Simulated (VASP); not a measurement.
**CuI (Marshite): cell size against the level of theory**

Aim: relax CuI (Marshite) at several levels and hold each cell against experiment. The levels: LDA, PBE, r2SCAN, PBE + D3(BJ), r2SCAN + rVV10, optB88-vdW, AM05 and PBE + TS. LASPH is on for some levels and off for others; the table marks which. The start is a cell from a database of measured crystal structures.

Main program and level: VASP 6.6.1; LDA; plane waves and PAW (Cu, I), in the first sound run; inputs show where later runs differ.

The experiments to compare with:

“Determination of acoustic phonon anharmonicities via second-order Raman scattering in CuI” (2023, arxiv:2305.18931) reports for CuI, zinc blende (gamma), by X-ray diffraction (solution-grown single crystal, (111) facets): lattice constant a (cubic lattice constant) 6.053 ± 0.003 Å [measurement temperature not stated, presumably room temperature].

Report form: the programs' logs are mostly left out.

The database entry behind the starting cell differs from later determinations by our own check (about 0.15 % long (mineral sample)), so it need not match the best structure at ambient conditions.

## 1. The structure

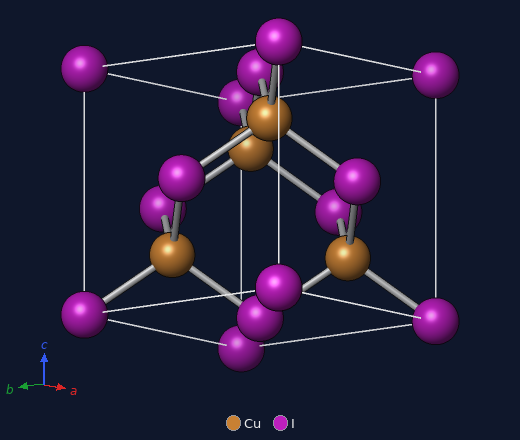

The cell as given, from a free direction (copper orange, iodine pink). This picture shows the conventional cell, with its axes. Bonds to atoms that aren't drawn are left out. Some periodic images of atoms are drawn too.

As a file:

```xyz
2
Lattice="0.0000 3.0315 3.0315 3.0315 0.0000 3.0315 3.0315 3.0315 0.0000" Properties=species:S:1:pos:R:3 pbc="T T T"
Cu    1.5157    1.5157    1.5157
I     0.0000    0.0000    0.0000
```

## 2. Relaxation with LDA

The start need not lie at this functional's minimum. ISIF = 3 frees volume, shape and positions, and EDIFFG sets the threshold on forces and stress at which the search stops. LDA, the lowest rung, knows the local density alone.

The input, INCAR:

```
SYSTEM = CuI
PREC = Accurate
ENCUT = 520
EDIFF = 1E-06
NELM = 100
ISMEAR = -1
SIGMA = 0.05
LREAL = .FALSE.
ALGO = Normal
GGA = CA
NBANDS = 15
LORBIT = 11
LWAVE = .FALSE.
LCHARG = .FALSE.
KPAR = 2
IBRION = 2
NSW = 60
ISIF = 3
EDIFFG = -0.01
```

The input, POSCAR:

```
CuI
1.0
    0.0000000000      3.0315000000      3.0315000000
    3.0315000000      0.0000000000      3.0315000000
    3.0315000000      3.0315000000      0.0000000000
Cu I
1 1
Direct
    0.2500000000      0.2500000000      0.2500000000
    0.0000000000      0.0000000000      0.0000000000
```

The input, KPOINTS:

```
Automatic mesh
0
Gamma
8 8 8
0 0 0
```

The projector-augmented-wave data sets are Cu and I (PBE family, release 64).

On the command line:

```sh
$ mpirun -np 2 vasp_std
```

Elapsed: 13 s, on 2 MPI ranks of Intel Xeon Platinum 8488C (Sapphire Rapids), shared host; peak memory 0.34 GiB.

The gap is read on the k-mesh alone, so it is an upper bound where the band edges lie off the mesh. The PAW data sets were made with PBE, though LDA sets exist; this is a small mismatch. After so large a change of volume the plane waves of the start cell no longer fit, so the final stress carries a basis-set error. The run keeps the 24 symmetry operations of its start, so it cannot find a distortion of lower symmetry.

Step by step:

```csv
step,energy less that of the first step (eV),largest force (eV/Å),pressure (GPa),volume (Å³)
1,0.0000,0.0000,-3.94,55.72
2,-0.0722,0.0000,0.38,50.38
3,-0.0725,0.0000,0.01,50.67
```

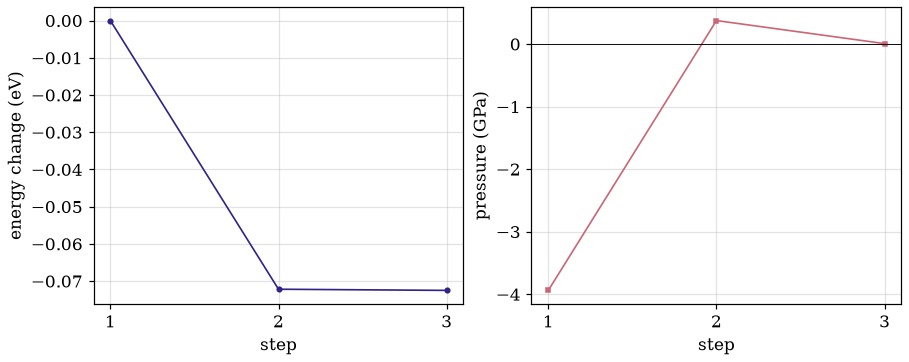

Energy and pressure along the relaxation.

```csv
"conventional cell, symmetrised",before,after,change
a (Å),6.063,5.874,-3.1 %
b (Å),6.063,5.874,-3.1 %
c (Å),6.063,5.874,-3.1 %
volume (Å³/atom),27.86,25.34,-9.1 %
```

The relaxed structure:

```xyz
2
Lattice="0.0000 2.9370 2.9370 2.9370 0.0000 2.9370 2.9370 2.9370 0.0000" Properties=species:S:1:pos:R:3 pbc="T T T"
Cu    1.4685    1.4685    1.4685
I     0.0000    0.0000    0.0000
```

This step gave:

- electrons: 18
- bands: 15
- irreducible k-points: 29
- symmetry operations: 24
- free energy (TOTEN): -7.021 eV
- Fermi energy: 5.831 eV
- pressure: 0.006547 GPa
- metallic: no
- valence top at k: 0, 0, 0
- conduction bottom at k: 0, 0, 0
- least direct gap at k: 0, 0, 0
- SCF cycles over all ionic steps: 34
- gap on the k-mesh: 1.259 eV
- least direct gap on the k-mesh: 1.259 eV

It ends with forces that vanish by symmetry and a pressure of 0.01 GPa. The volume lies -9.1 % from that of the database's start, which holds the thermal and zero-point expansion of its experiment. LDA is known to overbind. The conventional cell has a = 5.874 Å.

## 3. Relaxation with PBE

This step: PBE; plane waves and PAW (Cu, I) (VASP 6.6.1).

PBE, the usual starting point, adds the gradient of the density.

Edit INCAR of step 2 so:

```diff
@@ -9,3 +9,3 @@
 ALGO = Normal
-GGA = CA
+GGA = PE
 NBANDS = 15
```

POSCAR is that of step 2.

KPOINTS is that of step 2.

On the command line:

```sh
$ mpirun -np 2 vasp_std
```

It took 12 s on 2 MPI ranks; peak memory 0.38 GiB.

Step by step:

```csv
step,energy less that of the first step (eV),largest force (eV/Å),pressure (GPa),volume (Å³)
1,0.0000,0.0000,0.30,55.72
2,-0.0005,0.0000,0.07,56.14
3,-0.0006,0.0000,0.01,56.20
```

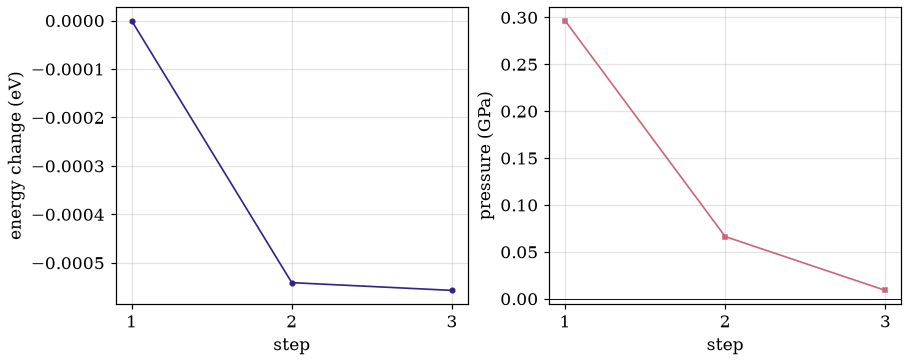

Energy and pressure along the relaxation.

```csv
"conventional cell, symmetrised",before,after,change
a (Å),6.063,6.081,+0.3 %
b (Å),6.063,6.081,+0.3 %
c (Å),6.063,6.081,+0.3 %
volume (Å³/atom),27.86,28.10,+0.9 %
```

The relaxed structure:

```xyz
2
Lattice="0.0000 3.0403 3.0403 3.0403 0.0000 3.0403 3.0403 3.0403 0.0000" Properties=species:S:1:pos:R:3 pbc="T T T"
Cu    1.5201    1.5201    1.5201
I     0.0000    0.0000    0.0000
```

Numbers from this step:

```yaml
free_energy_toten: -5.562 eV
fermi_energy: 4.939 eV
pressure: 0.008941 GPa
scf_cycles_over_all_ionic_steps: 26
gap_on_the_k_mesh: 1.120 eV
least_direct_gap_on_the_k_mesh: 1.120 eV
```

It ends at 28.10 Å³/atom, +0.9 % from the start, with 0.01 GPa left. The conventional cell has a = 6.081 Å.

## 4. Relaxation with r2SCAN

This step: r2SCAN; plane waves and PAW (Cu, I) (VASP 6.6.1).

r2SCAN adds the kinetic-energy density, costs more than a GGA and is run with LASPH.

Edit INCAR of step 3 so:

```diff
@@ -9,3 +9,4 @@
 ALGO = Normal
-GGA = PE
+METAGGA = R2SCAN
+LASPH = .TRUE.
 NBANDS = 15
```

POSCAR is that of step 3.

KPOINTS is that of step 3.

On the command line:

```sh
$ mpirun -np 2 vasp_std
```

It took 60 s on 2 MPI ranks; peak memory 0.41 GiB.

The PAW data sets were made with PBE, which is usual practice but a small mismatch for other functionals.

The steps of the relaxation:

```csv
step,energy less that of the first step (eV),largest force (eV/Å),pressure (GPa),volume (Å³)
1,0.0000,0.0000,-0.99,55.72
2,-0.0029,0.0000,0.21,54.34
3,-0.0030,0.0000,-0.02,54.65
```

```csv
"conventional cell, symmetrised",before,after,change
a (Å),6.063,6.024,-0.6 %
b (Å),6.063,6.024,-0.6 %
c (Å),6.063,6.024,-0.6 %
volume (Å³/atom),27.86,27.32,-1.9 %
```

Final coordinates:

```xyz
2
Lattice="0.0000 3.0120 3.0120 3.0120 0.0000 3.0120 3.0120 3.0120 0.0000" Properties=species:S:1:pos:R:3 pbc="T T T"
Cu    1.5060    1.5060    1.5060
I     0.0000    0.0000    0.0000
```

It ends at 27.32 Å³/atom, -1.9 % from the start, with -0.02 GPa left. The conventional cell has a = 6.024 Å.

## 5. Relaxation with PBE + D3(BJ)

This step: PBE with D3(BJ); plane waves and PAW (Cu, I) (VASP 6.6.1).

A dispersion term adds the long-range attraction that semilocal functionals lack. D3 with Becke-Johnson damping keeps a finite attraction at short range.

Edit INCAR of step 4 so:

```diff
@@ -9,4 +9,4 @@
 ALGO = Normal
-METAGGA = R2SCAN
-LASPH = .TRUE.
+GGA = PE
+IVDW = 12
 NBANDS = 15
```

POSCAR is that of step 4.

KPOINTS is that of step 4.

On the command line:

```sh
$ mpirun -np 2 vasp_std
```

It took 46 s on 2 MPI ranks; peak memory 0.41 GiB.

Step by step:

```csv
step,energy less that of the first step (eV),largest force (eV/Å),pressure (GPa),volume (Å³)
1,0.0000,0.0000,-1.94,55.72
2,-0.0148,0.0000,-0.37,53.04
3,-0.0131,0.0000,0.72,52.46
4,-0.0144,0.0000,0.40,52.84
5,-0.0146,0.0000,0.30,52.95
6,-0.0149,0.0000,-0.04,53.33
```

```csv
"conventional cell, symmetrised",before,after,change
a (Å),6.063,5.975,-1.5 %
b (Å),6.063,5.975,-1.5 %
c (Å),6.063,5.975,-1.5 %
volume (Å³/atom),27.86,26.66,-4.3 %
```

Final coordinates:

```
Cu I
1.0
     0.00000    2.98753    2.98753
     2.98753    0.00000    2.98753
     2.98753    2.98753    0.00000
Cu I
1 1
Direct
  0.25000 0.25000 0.25000
  0.00000 0.00000 0.00000
```

It ends at 26.66 Å³/atom, -4.3 % from the start, with -0.04 GPa left. The conventional cell has a = 5.975 Å. Against plain PBE, the dispersion term moves a by -1.7 %.

## 6. Relaxation with r2SCAN + rVV10

This step: r2SCAN with rVV10; plane waves and PAW (Cu, I) (VASP 6.6.1).

LUSE_VDW switches on a nonlocal correlation term for dispersion.

Edit INCAR of step 5 so:

```diff
@@ -9,4 +9,8 @@
 ALGO = Normal
-GGA = PE
-IVDW = 12
+METAGGA = R2SCAN
+LUSE_VDW = .TRUE.
+IVDW_NL = 2
+BPARAM = 11.95
+CPARAM = 0.0093
+LASPH = .TRUE.
 NBANDS = 15
```

POSCAR is that of step 5.

KPOINTS is that of step 5.

On the command line:

```sh
$ mpirun -np 2 vasp_std
```

It took 2.5 min on 2 MPI ranks; peak memory 0.65 GiB.

It ends at 26.84 Å³/atom, -3.7 % from the start, with -0.01 GPa left. The conventional cell has a = 5.988 Å. Against plain r2SCAN, the dispersion term moves a by -0.6 %.

## 7. Relaxation with optB88-vdW

This step: optB88-vdW; plane waves and PAW (Cu, I) (VASP 6.6.1).

optB88-vdW pairs nonlocal correlation with a B88-type exchange refitted to the binding of molecular dimers.

Edit INCAR of step 6 so:

```diff
@@ -9,7 +9,7 @@
 ALGO = Normal
-METAGGA = R2SCAN
+GGA = BO
+AGGAC = 0
 LUSE_VDW = .TRUE.
-IVDW_NL = 2
-BPARAM = 11.95
-CPARAM = 0.0093
+PARAM1 = 0.1833333333
+PARAM2 = 0.22
 LASPH = .TRUE.
```

POSCAR is that of step 6.

KPOINTS is that of step 6.

On the command line:

```sh
$ mpirun -np 2 vasp_std
```

The job ended after 33 s (2 MPI ranks; peak memory 0.78 GiB; 64 s of CPU time).

It ends at 27.86 Å³/atom, under 0.05 % from the start, with 0.06 GPa left. The conventional cell has a = 6.063 Å.

## 8. Relaxation with AM05

This step: AM05; plane waves and PAW (Cu, I) (VASP 6.6.1).

AM05 is built from the electron gas and the surface model, and does well on lattice constants.

Edit INCAR of step 7 so:

```diff
@@ -9,8 +9,3 @@
 ALGO = Normal
-GGA = BO
-AGGAC = 0
-LUSE_VDW = .TRUE.
-PARAM1 = 0.1833333333
-PARAM2 = 0.22
-LASPH = .TRUE.
+GGA = AM
 NBANDS = 15
```

POSCAR is that of step 7.

KPOINTS is that of step 7.

On the command line:

```sh
$ mpirun -np 2 vasp_std
```

Elapsed: 18 s, on 2 MPI ranks; peak memory 0.38 GiB; 35 s of CPU time.

It ends at 26.65 Å³/atom, -4.3 % from the start, with -0.06 GPa left. The conventional cell has a = 5.974 Å.

## 9. Relaxation with PBE + TS

This step: PBE with TS; plane waves and PAW (Cu, I) (VASP 6.6.1).

The Tkatchenko-Scheffler scheme scales free-atom polarisabilities by Hirshfeld volumes.

Edit INCAR of step 8 so:

```diff
@@ -9,3 +9,4 @@
 ALGO = Normal
-GGA = AM
+GGA = PE
+IVDW = 20
 NBANDS = 15
```

POSCAR is that of step 8.

KPOINTS is that of step 8.

On the command line:

```sh
$ mpirun -np 2 vasp_std
```

The job ended after 31 s (2 MPI ranks; peak memory 0.39 GiB; 61 s of CPU time).

It ends at 26.87 Å³/atom, -3.5 % from the start, with -0.02 GPa left. The conventional cell has a = 5.991 Å. Against plain PBE, the dispersion term moves a by -1.5 %.

## 10. The cells as a table

This step: relaxed cells at several levels; plane waves and PAW (VASP 6.6.1).

This step runs nothing: it gathers the runs above.

Lengths are those of the conventional cell; cost is the wall time of each run, as given at its step, times its ranks, without the set-up around it; LASPH differs between rows, which moves results and costs too. Results by level, by row:

```csv
level,volume (Å³/atom),change from the start (%),a (Å),cost (core minutes),LASPH
LDA,25.34,-9.1,5.874,0.427,off
PBE,28.1,0.9,6.081,0.393,off
r2SCAN,27.32,-1.9,6.024,2,on
PBE + D3(BJ),26.66,-4.3,5.975,1.53,off
r2SCAN + rVV10,26.84,-3.7,5.988,4.9,on
optB88-vdW,27.86,0,6.063,1.1,on
AM05,26.65,-4.3,5.974,0.6,off
PBE + TS,26.87,-3.5,5.991,1.03,off
```

## 11. Outcome

```json
{
  "volume, LDA": "25.34 Å³/atom",
  "volume, PBE": "28.10 Å³/atom",
  "volume, r2SCAN": "27.32 Å³/atom",
  "volume, PBE + D3(BJ)": "26.66 Å³/atom",
  "volume, r2SCAN + rVV10": "26.84 Å³/atom",
  "volume, optB88-vdW": "27.86 Å³/atom",
  "volume, AM05": "26.65 Å³/atom",
  "volume, PBE + TS": "26.87 Å³/atom"
}
```

What this shows: For CuI (Marshite) the levels give volumes between 25.34 Å³/atom (LDA) and 28.10 Å³/atom (PBE), a spread of 10.9 %, while the cost of the finished runs spans a factor of 12. Within 1 % of experiment on every length: PBE, r2SCAN and optB88-vdW. The nearest, optB88-vdW, took 2.8 times the core time of PBE and lowers the largest miss from 0.45 to 0.17 %. Thermal and zero-point expansion, often some tenths of a per cent in length, bear on this order: with the measured lengths lowered by an assumed 0.4 % the nearest becomes r2SCAN. The costs hold the number of ionic steps as well as the price of the functional. The closing table has room for seven levels; PBE + TS stands in the table of levels alone. Adding D3(BJ) to PBE changes the volume by -5.1 % (a by -1.7 %). Adding rVV10 to r2SCAN changes the volume by -1.8 % (a by -0.6 %). Adding TS to PBE changes the volume by -4.4 % (a by -1.5 %). Within 0.02 Å all end in space group F-43m; the runs can't lower the symmetry of the start. LASPH is on for some levels and off for others, so differences between them are not the functional's alone. Each is a single relaxation on the plane waves of the start cell, so larger changes of volume carry a basis-set error that was not tested here.

Comparison with the measured values:

```
              quantity  measured             LDA             PBE          r2SCAN    PBE + D3(BJ)  r2SCAN + rVV10      optB88-vdW            AM05
lattice constant a (Å)     6.053  5.874 (-3.0 %)  6.081 (+0.5 %)  6.024 (-0.5 %)  5.975 (-1.3 %)  5.988 (-1.1 %)  6.063 (+0.2 %)  5.974 (-1.3 %)
```

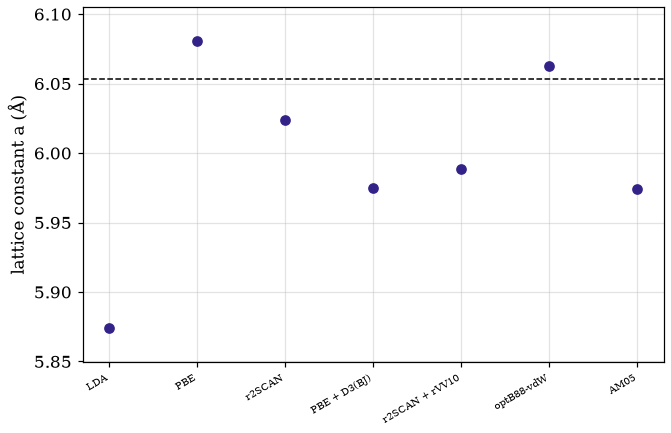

The lattice constant a by level; the dashed line is the measured value.

Measured values from arxiv:2305.18931 (2023).

Verdict: For the lattice constant a, of the levels listed nearest comes optB88-vdW (+0.2 %, good agreement) and farthest LDA (-3.0 %, a clear miss). The grades are ours: good and fair within 0.7 and 1.5 % for the lattice constant a. Zero-point motion and thermal expansion are not in the computed lattice constants.

[Lines on the potential files, build, host, timing and source positions are cut from VASP's logs without a mark.]

[Logs are printed without paths, hosts, clocks, repeated set-up lines and the standing remarks that a program may print on its own settings, such as how far it seeks lower states.]

[Hosts, paths, dates, database ids (printed as entryN), source tags and the programs' standing remarks are cut or masked in the printed files.]

[A measured line is paired with the nearest computed mode of its activity, which favours agreement.]

[In band tables of VASP the shares of atoms and orbitals are scaled to a sum of 1 inside the atoms' spheres.]
